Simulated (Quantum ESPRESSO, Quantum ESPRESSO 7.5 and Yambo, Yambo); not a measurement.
**LiTaO3 (R3c): Bethe-Salpeter spectra with Yambo**

Wanted: excitons and ε₂ of LiTaO3 (R3c), with cost.

Method: LDA and many-body steps on it, plane waves, in Quantum ESPRESSO 7.5 and Yambo 5.3.0.

**1. The structure**

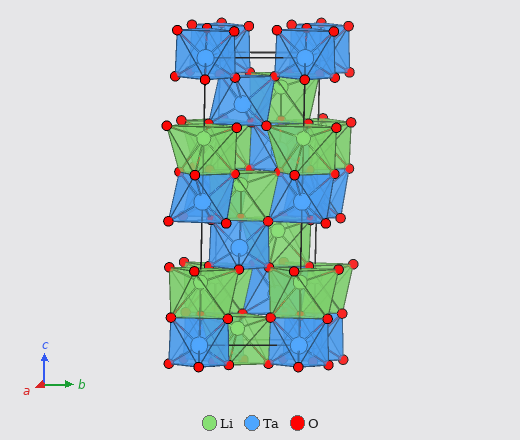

The starting structure, seen slightly off an axis (lithium green, tantalum blue, oxygen red). This picture shows the conventional cell, with its axes. Some periodic images of atoms are drawn too.

The cell and positions come from the Crystallography Open Database and are kept as given unless a step says otherwise. Spin-orbit coupling is left out unless a step names it.

**2. Empty states on the mesh, 4×4×4 mesh, 189 bands**

This step: Quantum ESPRESSO 7.5; DFT, LDA, plane waves, norm-conserving pseudopotentials.

The sums over transitions need many empty states on a uniform mesh; this step solves for them.

pw.in

```
&control
  calculation = 'nscf'
  prefix = 'x'
  outdir = 'o'
  pseudo_dir = 'pseudo'
/
&system
  ibrav = 0
  nat = 10
  ntyp = 3
  ecutwfc = 72.0
  nbnd = 189
  force_symmorphic = .true.
/
&electrons
  conv_thr = 1e-9
  electron_maxstep = 80
  diago_full_acc = .true.
  diago_thr_init = 5e-6
/
ATOMIC_SPECIES
  Li 6.94 Li.upf
  Ta 180.95 Ta.upf
  O 15.999 O.upf
CELL_PARAMETERS angstrom
  2.5770000000 1.4878316437 4.5943333333
  -2.5770000000 1.4878316437 4.5943333333
  0.0000000000 -2.9756632874 4.5943333333
ATOMIC_POSITIONS crystal
  Li 0.2808000000 0.2808000000 0.2808000000
  Li 0.7808000000 0.7808000000 0.7808000000
  Ta 0.0009000000 0.0009000000 0.0009000000
  Ta 0.5009000000 0.5009000000 0.5009000000
  O 0.1192700000 0.3637000000 0.7264300000
  O 0.7264300000 0.1192700000 0.3637000000
  O 0.3637000000 0.7264300000 0.1192700000
  O 0.2264300000 0.8637000000 0.6192700000
  O 0.8637000000 0.6192700000 0.2264300000
  O 0.6192700000 0.2264300000 0.8637000000
K_POINTS automatic
  4 4 4 0 0 0
```

On the command line:

```bash
$ OMP_NUM_THREADS=1 mpirun -n 4 pw.x -nk 4 -in pw.in > pw.out
```

The program printed:

```text
Program PWSCF v.7.5 starts

     This program is part of the open-source Quantum ESPRESSO suite
     for quantum simulation of materials; please cite
         "P. Giannozzi et al., J. Phys.:Condens. Matter 21 395502 (2009);
         "P. Giannozzi et al., J. Phys.:Condens. Matter 29 465901 (2017);
         "P. Giannozzi et al., J. Chem. Phys. 152 154105 (2020);
     in publications or presentations arising from this work. More details at

     Atomic positions and unit cell read from directory:
     o/x.save/

     Message from routine setup:
[...]
33.6949  33.6949  34.4207  34.4207  35.0821  35.0821  36.6815  36.6815
     [... 12 further rows ...]
    71.5855  71.5855  72.2561  72.2561  72.5931  72.5931  73.2495  73.2495
    74.0018  74.0018  74.3330  74.3330  75.3440

          k =-0.2655-0.1533 0.1986 (  7351 PWs)   bands (ev):

     [... further k-points ...]

     highest occupied, lowest unoccupied level (ev):     7.1769   10.9939

     XML data file, pseudopotentials, collected wavefunctions

=------------------------------------------------------------------------------=
   JOB DONE.
=------------------------------------------------------------------------------=
```

Run time: 58 s. Hardware: 4 MPI ranks of Intel Xeon Platinum 8259CL at 2.50GHz (Skylake/Cascade Lake), shared host; peak memory 0.8 GiB; 3.8 min of CPU time.

This step gave:

- gap: 3.817 eV
- k of the valence top: 0, 0, 0
- k of the conduction bottom: 0, 0, 0
- least direct gap: 3.817 eV
- k points computed: 14
- lowest point of the top converged band, above the valence top: 67.3366 eV

On this mesh the gap is 3.817 eV.

The density comes from a self-consistent run that is not shown.

**3. Conversion and set-up**

This step: Yambo 5.3.0; conversion and set-up on LDA, plane waves, norm-conserving pseudopotentials.

The states are converted to the many-body program's format and the q mesh is built.

On the command line:

```bash
$ (cd o/x.save; p2y > p2y.log; mv SAVE ../..); yambo > setup.log
```

The program printed:

```text
 Yambo, version 5.3.0

 [02] CORE Variables Setup
 =========================

  [02.01] Unit cells
  ==================

  Cell kind             :  Unknown
  Atoms in the cell     :  Li  Ta  O
  number of Li atoms    :  2
  number of Ta atoms    :  2
  number of O  atoms    :   6

  List of atomic masses
  Mass of Li    :  6.940000
  Mass of Ta    :  180.9500
  Mass of O     :  15.99900

  List of atomic coordinates    : [cc]
  Li1       :  0.12442E-16  0.13452E-15   7.3137      order 1
  Li2       : -0.25789E-15 -0.17763E-15   20.337      order 2
[...]
Q [ 1]         [rlu]:  0.000000  0.000000  0.000000
 Q [ 2]         [rlu]: -0.10058E-16 -0.10058E-16  0.25000
 Q [ 3]         [rlu]:  0.20117E-16  0.20117E-16 -0.50000
[...]
Q [ 8]         [rlu]:  0.250000  0.250000  0.250000
 Q [ 9]         [rlu]:  0.250000  0.250000  0.500000
 Q [10]         [rlu]:  0.250000  0.250000 -0.250000
 Q [11]         [rlu]:  0.250000  0.500000  0.500000
 Q [12]         [rlu]:  0.250000  0.500000  0.750000
 Q [13]         [rlu]: -0.500000 -0.500000 -0.500000
 Q [14]         [rlu]: -0.25000     -0.87154E-16 -0.50000

  [03.01] X indexes
  =================

   [03.01.01] Sigma indexes
   ========================

 [06] Game Over & Game summary
```

**4. Screening and self-energy, 4×4×4 mesh, 189 bands, screening to 122.5 eV**

Now the one-shot GW correction: screening in the RPA, then the self-energy of the levels asked for.

This step: G0W0 on LDA, plane waves, norm-conserving pseudopotentials.

gw1.in

```
HF_and_locXC
gw0
dyson
ppa
em1d
rim_cut
RandQpts= 1000000
RandGvec= 1 RL
EXXRLvcs= 72 Ry
VXCRLvcs= 288 Ry
Chimod= "HARTREE"
% BndsRnXp
 1 | 189 |
%
NGsBlkXp= 9 Ry
% LongDrXp
 1 | 1 | 1 |
%
% GbndRnge
 1 | 189 |
%
DysSolver= "n"
ExtendOut
PPAPntXp= 27.21138 eV
% QPkrange
 1 | 1 | 33 | 36 |
%
```

On the command line:

```bash
$ OMP_NUM_THREADS=2 mpirun -n 2 yambo -F gw1.in -J gw1 -C gw1 > gw1.log
```

The program printed:

```text
 Yambo, version 5.3.0

 [02] CORE Variables Setup
 =========================

  [... cell, symmetries and grids as in the set-up ...]

  [02.05] Energies & Occupations
  ==============================

  [X] === General ===
  [X] Electronic Temperature                        :  0.000000  0.000000 [eV K]
  [X] Bosonic    Temperature                        :  0.000000  0.000000 [eV K]
  [X] Finite Temperature mode                       : no
  [X] El. density                                   :  0.64338E+24 [cm-3]
[...]
Sc/G damping                                     :  0.100000 ev
   Sc bands terminator                              : no
   Sx RL components                                 :   7337

   QP @ state[ 1 ] K range                          :  1  1
   QP @ state[ 1 ] b range                          :   33   36
   GF energies kind                                 : Slater exchange(X)+Perdew & Wang(C)
   GF WF`s kind                                     : Slater exchange(X)+Perdew & Wang(C)
   Xs energies kind                                 : Slater exchange(X)+Perdew & Wang(C)
   Xs WF`s kind                                     : Slater exchange(X)+Perdew & Wang(C)

 [11] Game Over & Game summary
```

Numbers from this step:

```yaml
g0w0_gap_on_the_points_computed: 5.758 eV
starting_gap_on_the_mesh: 3.817 eV
k_of_the_valence_top: 0, 0, 0
k_of_the_conduction_bottom: 0, 0, 0
least_direct_g0w0_gap_on_the_computed_points: 5.758 eV
```

The gap on the mesh goes from 3.82 eV to 5.76 eV, a correction of +1.94 eV.

The gap opens by 1.941 eV; the next steps shift the empty bands rigidly by 1.941 eV.

**5. Excitons**

Light makes an electron and a hole together. The Bethe-Salpeter equation adds their screened attraction and their exchange, in a window of bands around the gap.

This step: Bethe-Salpeter equation on LDA with a scissors shift, plane waves, norm-conserving pseudopotentials.

bse3.in

```
optics
bss
bse
em1s
dipoles
rim_cut
RandQpts= 1000000
RandGvec= 1 RL
Chimod= "HARTREE"
BSKmod= "SEX"
BSEmod= "resonant"
BSSmod= "d"
BSENGexx= 30 Ry
BSENGBlk= 6 Ry
% BSEQptR
 1 | 1 |
%
% BSEBands
 24 | 43 |
%
% BEnRange
 0 | 11 | eV
%
% BDmRange
 0.1 | 0.1 | eV
%
BEnSteps= 111
% BLongDir
 1 | 0 | 0 |
%
% BndsRnXs
 1 | 106 |
%
NGsBlkXs= 6 Ry
% LongDrXs
 1 | 1 | 1 |
%
% KfnQP_E
 1.941 | 1.0 | 1.0 |
%
WRbsWF
```

On the command line:

```bash
$ OMP_NUM_THREADS=2 mpirun -n 2 yambo -F bse3.in -J bse3 -C bse3 > bse3.log
```

The program printed:

```text
 Yambo, version 5.3.0

 [02] CORE Variables Setup
 =========================

  [... cell, symmetries and grids as in the set-up ...]

  [02.05] Energies & Occupations
  ==============================

  [X] === General ===
  [X] Electronic Temperature                        :  0.000000  0.000000 [eV K]
  [X] Bosonic    Temperature                        :  0.000000  0.000000 [eV K]
  [X] Finite Temperature mode                       : no
  [X] El. density                                   :  0.64338E+24 [cm-3]
  [X] Fermi Level                                   :  7.176938 [eV]

  [X] === Gaps and Widths ===
  [X] Conduction Band Min                           :  3.816912 [eV]
  [X] Valence Band Max                              :  0.000000 [eV]
  [X] Filled Bands                                  :   34
  [X] Empty Bands                                   :   35  189
  [X] Direct Gap                                    :  3.816912 [eV]
  [X] Direct Gap localized at k                     :  1
  [X] Indirect Gap                                  :  3.816912 [eV]
  [X] Indirect Gap between kpts                     :  1  1
  [X] Last valence band width                       :  0.296142 [eV]
  [X] 1st conduction band width                     :  1.376699 [eV]

 [03] Transferred momenta grid and indexing
 ==========================================

 [BZ sampling] Q-grid is User defined and/or read from the database

 IBZ Q-points                                      :  14
 BZ  Q-points                                      :   64

 K/Q-points units:
 rlu = crystal or reduced units; cc = cartesian coordinates; iku = interal k-units

 Q [ 1]         [rlu]:  0.000000  0.000000  0.000000
 Q [ 2]         [rlu]: -0.10058E-16 -0.10058E-16  0.25000
 Q [ 3]         [rlu]:  0.20117E-16  0.20117E-16 -0.50000
 Q [ 4]         [rlu]: -0.11537E-16  0.25000      0.25000
 Q [ 5]         [rlu]: -0.45062E-16  0.25000      0.50000
 Q [ 6]         [rlu]: -0.72909E-17  0.25000     -0.25000
 Q [ 7]         [rlu]:  0.78586E-16 -0.50000     -0.50000
 Q [ 8]         [rlu]:  0.250000  0.250000  0.250000
 Q [ 9]         [rlu]:  0.250000  0.250000  0.500000
 Q [10]         [rlu]:  0.250000  0.250000 -0.250000
 Q [11]         [rlu]:  0.250000  0.500000  0.500000
 Q [12]         [rlu]:  0.250000  0.500000  0.750000
 Q [13]         [rlu]: -0.500000 -0.500000 -0.500000
 Q [14]         [rlu]: -0.25000     -0.87154E-16 -0.50000

  [03.01] X + BSE indexes
  =======================

   [03.01.01] Sigma indexes
   ========================

 [04] Coloumb potential Random Integration (RIM)
 ===============================================

  [04.01] RIM initialization
  ==========================

  * Diagonal components only detected *

  8 x (sBL volume)        :  0.043472 [a.u.]
  sBZ random points       :  1000000
  Points outside the sBZ  :   7995818
  RL volume               :  0.347777 [a.u.]
  Integrated volume       :  0.347959 [a.u.]

  [04.02] RIM integrals
  =====================

  Gamma point sphere radius             :  0.063780 [a.u.]
  Points outside the sphere             :   799681
  [Int_sBZ(q=0) 1/q^2]*(Vol_sBZ)^(-1/3) =:  7.760257
                                 should be <:  7.795600

  Summary of Coulomb integrals for non-metallic bands |Q|[au] RIM/Bare

  Q [1] 0.100000E-4 0.995466 * Q [8] 0.180925 1.043472
  Q [2] 0.195750 1.071665 * Q [4] 0.221877 1.064810
  Q [9] 0.304753 1.024384 * Q [6] 0.322557 1.028826
  Q [11] 0.354413 1.017501 * Q [13] 0.361850 1.013168
  Q [14] 0.369834 1.020521 * Q [5] 0.369834 1.020189
  Q [10] 0.377308 1.020795 * Q [3] 0.391500 1.018362
  Q [7] 0.443754 1.013739 * Q [12] 0.484746 1.010154

 [WARNING] [Xs] User bands 1-106 break level degeneracy

 [WARNING] [BS] User bands 24-43 break level degeneracy

 [05] External/Internal QP corrections
 =====================================

 [QP_apply] Action to be applied: USER defined scissor

  [05.01]  QP corrections report
  ==============================

  [K+QP] === General ===
[...]
[K+QP] Direct Gap                                 :  5.757912 [eV]
  [K+QP] Direct Gap localized at k                  :  1
  [K+QP] Indirect Gap                               :  5.757912 [eV]
  [K+QP] Indirect Gap between kpts                  :  1  1
  [K+QP] Last valence band width                    :  0.296142 [eV]
  [K+QP] 1st conduction band width                  :  1.376699 [eV]

  [coarse-grid] Minimum Bare Gap        [ev]:  3.816912
  [coarse-grid] Minimum Gap Correction  [ev]:  1.941000

  Eqp @ K [ 1]
  -66.82710 -66.82254 -41.43875 -41.43551 -33.49479 -33.49479 -33.45924 -33.38299
  -33.38299 -33.32740 -17.04632 -16.10386 -16.10386 -15.10115 -14.94341 -14.94341
  -4.770568 -4.676648 -4.676648 -4.336328 -4.336328 -4.050611 -2.321227 -2.321227
  -2.143407 -1.296479 -0.756000 -0.659425 -0.659425 -0.467978 -0.467978 -0.362202
  -0.512201E-8   0.00000      5.75791      5.75791      6.10755      7.84087      7.84087      8.38140
    8.81601  10.94058  10.94058  12.14243  13.35747  13.35747  14.36843  14.41941
[...]
Eqp @ K [ 2]
[...]
Eqp @ K [ 3]
[...]
Eqp @ K [ 4]
[...]
Eqp @ K [ 5]
[...]
Eqp @ K [ 6]
[...]
Eqp @ K [ 7]
[...]
Eqp @ K [ 8]
[...]
Eqp @ K [ 9]
[...]
-33.36856 -33.35666 -16.44963 -16.11608 -15.89482 -15.38010 -15.33466 -15.25159
     [... 37 further rows ...]
   18.72877  19.30818  19.84726  20.63415  20.90399  21.51052  22.25385  22.63490
   22.96652  23.60889  23.88831  24.80236  25.66998  26.25997  26.97790  27.95328

 [06] Dipoles
 ============

  [06.01] Setup: observables and procedures
  =========================================

  [WARNING] [x,Vnl] slows the Dipoles computation. To neglect it rename the ns.kb_pp file

  [WARNING] [r,Vnl^pseudo] included in position and velocity dipoles.

  [WARNING] In case H contains other non local terms, these are neglected

 [07] Static Dielectric Matrix
 =============================

 [WR./bse3//ndb.em1s]------------------------------------------------------------
  Brillouin Zone Q/K grids (IBZ/BZ)                :   14   64   14   64
  RL vectors                                       :   8917 [WF]
  Coulomb cutoff potential                         : none
  Electronic Temperature                           :  0.000000 [K]
  Bosonic    Temperature                           :  0.000000 [K]
  Static diel. fun.  energies                      : Slater exchange(X)+Perdew & Wang(C)
  wavefunctions                                    : Slater exchange(X)+Perdew & Wang(C)
  Global Gauge                                     : length
  X matrix size                                    :  181
  X band range                                     :    1  106
  X e/h energy range                               : -1.000000 -1.000000 [eV]
  X Time ordering                                  : T
  X Hxc Kernel                                     : HARTREE
  X Drude frequency                                :  0.000000  0.000000
  X poles                                          :  100.0000 [o/o]
  RL vectors in the sum                            :   8917
  [r,Vnl] included                                 : yes
  Field direction                                  :  0.577350E-5  0.577350E-5  0.577350E-5
  BZ energy Double Grid                            : no
  BZ energy DbGd points                            : 0
  BZ Q point size factor                           : -1.000000
  X Optical Averaged directions                    : none

 [08] Bethe Salpeter Equation driver
 ===================================

  [08.01] Bethe Salpeter Equation @q1
  ===================================

   [08.01.01] Transition pre-analysis @q1
   ======================================

   [08.01.02] Transition Groups build-up @q1
   =========================================

   [BSK] Transition groups (total):  28
   [BSK] Size (resonant):   6336
   [BSK]         (total):   6336
   [BSK] N. of matrices :  1

   [08.01.03] Loading Dipoles @q1
   ==============================

   [08.01.04] Independent Particles properties @q1
   ===============================================

   ==========================================================

   [BSE] Exchange components :  1965
   [BSE] Correlation components :   181   731

    [08.01.05.01] Screened interaction header I/O
    =============================================

    [08.01.05.02] Main kernel loop
    ==============================

    [08.01.05.03] Wave-Function Phases
    ==================================

    [BSE] WF phases found       :  83.51190 [o/o]

   [08.01.06] BSE solver(s) @q1
   ============================

   [08.01.07] Diago Solver @q1
   ===========================

 [11] Game Over & Game summary
```

This step gave:

```yaml
transitions_in_the_window: 6336
direct_gap_of_the_transition_levels: 5.758 eV
lowest_state: 5.208 eV
first_strong_exciton_over_a_fiftieth_of_the_strongest_listed: 5.254 eV
binding_of_the_lowest_state_below_the_direct_gap: 0.5500 eV
coulomb_term_of_one_mesh_cell: 0.4341 eV
```

The binding is 1.3 times the screened Coulomb term of one mesh cell (0.43 eV), so it is not shown settled.

The lowest state lies at 5.208 eV, 0.550 eV under the direct gap.

Lines within 3 meV are set at the lowest of them, and the highest group, which the list may cut short, is left out; lines within 3 meV are set at the lowest of them, and the highest group, which the list may cut short, is left out. Lines of the exciton spectrum (strongest = 100):

```csv
position (eV),lines merged,"strength, relative"
5.208,1,0.0
5.254,2,2.2
5.273,1,0.0
5.354,2,43
5.396,1,0.0
5.476,3,7.3
5.512,3,15
5.535,1,0.2
5.546,3,100
5.552,2,7.3
```

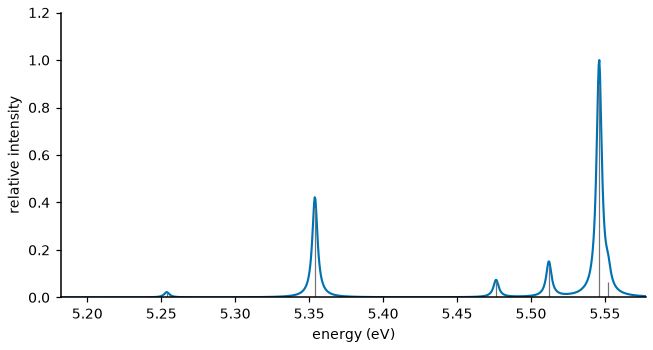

The exciton spectrum, broadened with Lorentzians of width 0.0043 eV; bars mark the lines.

The ε₂ has structure finer than the step of the table below, so its rows give means over 0.5 eV, whole bins alone (the curve runs from 0 to 11 eV). Peaks (eV: height): BSE 5.60: 10.9, 10.30: 6.17; no electron-hole interaction 7.60: 9.47.

Field along x; broadening 0.1 eV; transition window only. Limits: finite bands, cutoff and mesh; no spin-orbit coupling; exciton not shown settled in the k mesh. ε₂ against photon energy; means over each step:

```csv
photon energy (eV),BSE,no electron-hole interaction
0.5,0.0217,0.0167
1.0,0.0258,0.0193
1.5,0.0312,0.0226
2.0,0.0387,0.0269
2.5,0.0495,0.0326
3.0,0.0661,0.0405
3.5,0.0940,0.0519
4.0,0.148,0.0696
4.5,0.285,0.0999
5.0,1.10,0.162
5.5,8.05,0.380
6.0,8.25,2.07
6.5,6.15,6.09
7.0,5.30,7.46
7.5,3.71,8.57
8.0,2.38,7.52
8.5,2.03,4.35
9.0,2.31,2.95
9.5,2.80,2.01
10.0,3.44,1.78
10.5,4.33,1.81
```

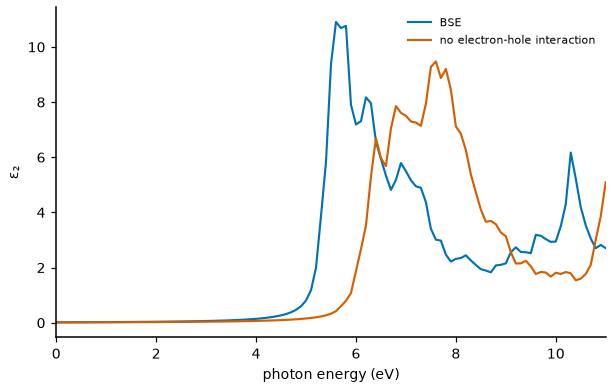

ε₂, plotted against photon energy.

The program warns that the window of bands cuts a degenerate level, which breaks the symmetry of states and spectrum.

(Part 1 of 3 ends here.)

[Paths, hosts, dates, memory and timing lines, banners, echoed tables and standing remarks are left out of the program output.]

[Logs are printed without paths, hosts, clocks, repeated set-up lines and the standing remarks that a program may print on its own settings, such as how far it seeks lower states.]

[Runs of the session that timed out or met a known fault of the program may be left out.]

[Hosts, paths, dates, database ids (printed as entryN), source tags and the programs' standing remarks are cut or masked in the printed files.]
